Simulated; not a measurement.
# Excited configurations of P

How tightly is the outer electron of P held in higher orbitals? Ground state, ion and excited configurations are run in turn.

Program: a radial shooting solver on a logarithmic mesh, Libxc functionals. Level of theory: scalar-relativistic Kohn-Sham, PBE, spin-polarised, spherical densities, point nucleus; open shells are filled with parallel spins first. These are calculated values, not measurements, unless marked.

2 further runs of the same task are left out: 2 that didn't finish.

## Step 1: The atom as given

- element: phosphorus (Z = 15)
- charge: 0
- electrons: 15
- configuration: [Ne] 3s2 3p3

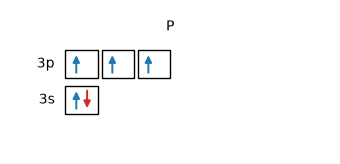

Occupation of the outer shells (arrows by Hund's rule).

## Step 2: Ground configuration: [Ne] 3s2 3p3

Input:

```text
Z 15
configuration [Ne] 3s2 3p3
relativity scalar-relativistic
functional pbe,pbe
spin polarised
nucleus point
c 137.035999084
```

## Step 3: The ion: [Ne] 3s2 3p2

Input:

```text
Z 15
configuration [Ne] 3s2 3p2
relativity scalar-relativistic
functional pbe,pbe
spin polarised
nucleus point
c 137.035999084
```

## Step 4: Outer electron in 3d: [Ne] 3s2 3p2 3d1

Input:

```text
Z 15
configuration [Ne] 3s2 3p2 3d1
relativity scalar-relativistic
functional pbe,pbe
spin polarised
nucleus point
c 137.035999084
```

## Step 5: Outer electron in 4s: [Ne] 3s2 3p2 4s1

Input:

```text
Z 15
configuration [Ne] 3s2 3p2 4s1
relativity scalar-relativistic
functional pbe,pbe
spin polarised
nucleus point
c 137.035999084
```

## Step 6: Outer electron in 4p: [Ne] 3s2 3p2 4p1

Input:

```text
Z 15
configuration [Ne] 3s2 3p2 4p1
relativity scalar-relativistic
functional pbe,pbe
spin polarised
nucleus point
c 137.035999084
```

## Step 7: Outer electron in 4d: [Ne] 3s2 3p2 4d1

Input:

```text
Z 15
configuration [Ne] 3s2 3p2 4d1
relativity scalar-relativistic
functional pbe,pbe
spin polarised
nucleus point
c 137.035999084
```

## Step 8: Outer electron in 4f: [Ne] 3s2 3p2 4f1

Input:

```text
Z 15
configuration [Ne] 3s2 3p2 4f1
relativity scalar-relativistic
functional pbe,pbe
spin polarised
nucleus point
c 137.035999084
```

## Step 9: Outer electron in 5s: [Ne] 3s2 3p2 5s1

Input:

```text
Z 15
configuration [Ne] 3s2 3p2 5s1
relativity scalar-relativistic
functional pbe,pbe
spin polarised
nucleus point
c 137.035999084
```

## Step 10: Outer electron in 5f: [Ne] 3s2 3p2 5f1

Input:

```text
Z 15
configuration [Ne] 3s2 3p2 5f1
relativity scalar-relativistic
functional pbe,pbe
spin polarised
nucleus point
c 137.035999084
```

## Step 11: Outer electron in 7s: [Ne] 3s2 3p2 7s1

Input:

```text
Z 15
configuration [Ne] 3s2 3p2 7s1
relativity scalar-relativistic
functional pbe,pbe
spin polarised
nucleus point
c 137.035999084
```

Q: Predict the outcome of this session. Wanted: for each run, outer orbital; excitation; binding; n*; quantum defect; <r>.

**Answer**, as computed:

| outer orbital | excitation (eV) | binding (eV) | n* | quantum defect | <r> (bohr) |
| --- | --- | --- | --- | --- | --- |
| 3d | 8.339 | 2.199 | 2.487 | 0.513 | 6.800 |
| 4s | 6.873 | 3.665 | 1.927 | 2.073 | 6.027 |
| 4p | 8.013 | 2.524 | 2.322 | 1.678 | 7.848 |
| 4d | 9.152 | 1.385 | 3.134 | 0.866 | 13.24 |
| 4f | 9.571 | 0.966 | 3.752 | 0.248 | 16.68 |
| 5s | 8.752 | 1.785 | 2.761 | 2.239 | 12.59 |
| 5f | 9.864 | 0.674 | 4.494 | 0.506 | 28.24 |
| 7s | 9.841 | 0.697 | 4.419 | 2.581 | 33.37 |

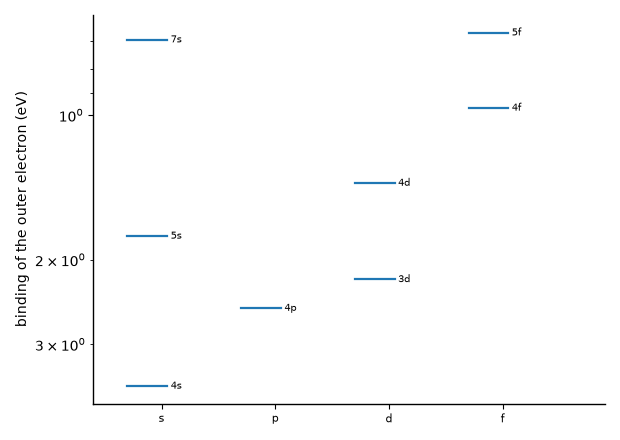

Term scheme by angular momentum, binding on a logarithmic scale.

Binding is E(ion) − E, and n* = 1/√(2·binding) in atomic units. The Δ-SCF energy to the ion that was run is 10.538 eV (NIST's first ionisation energy, to the ion's ground state: 10.487 eV, measured). Mean quantum defects: d 0.69, s 2.30, p 1.68, f 0.38. They fall with l, since high-l orbitals stay out of the core. Self-interaction in the functional shifts them, so they are the method's values and not measured ones. Open shells are spherical and high-spin; term and fine-structure splittings are not resolved.

**Sources of the measured values.**

From NIST: ionisation energy of P 10.4867 eV.

Time and hardware: 10 timed runs behind this needed 0.1 to 0.71 s of wall time each (median 0.15 s), on one thread (processor not recorded).
